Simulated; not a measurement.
# A hop: V_O in TiO₂

An O vacancy in TiO₂ (I4₁/amd), in a supercell of 48 atoms with charge +2. A path for an O atom between two relaxed sites was found by the nudged elastic band method with three images, the highest of which climbs to the saddle (PBEsol). Points are images; the line only guides the eye.

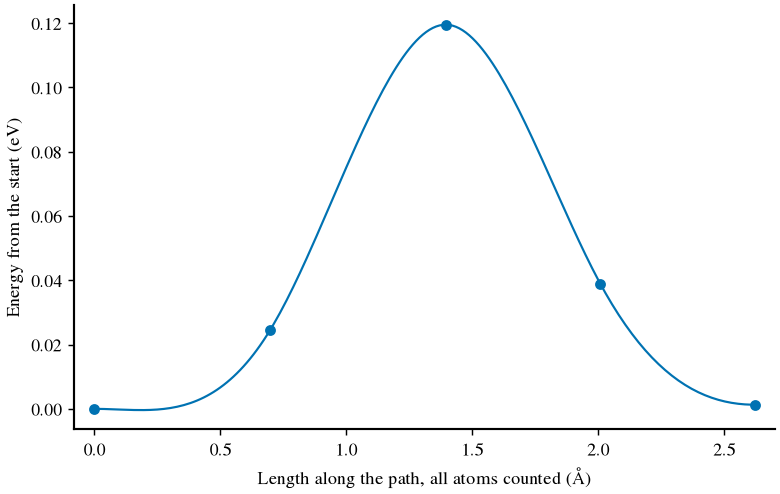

The barrier is 0.12 eV, the same both ways to within 0.01 eV. At the highest image the moving O atom is 1.78 Å from its nearest neighbour, a Ti atom, against 1.93 Å at the start. With an assumed attempt frequency of 10¹³ per second, that means about 9.9 × 10¹¹ hops per second at 600 K. Charged cells stand in a uniform background.

Values given without a source come from calculations.

The run (nudged elastic band, PBEsol, Ti16O31, 47 atoms, charge +2, k-mesh 1×1×1, cutoff 420 eV) took 7.7 s on 1 × NVIDIA GB200 (shared by up to 2 runs) with 32 threads of Arm Neoverse V2, shared host.
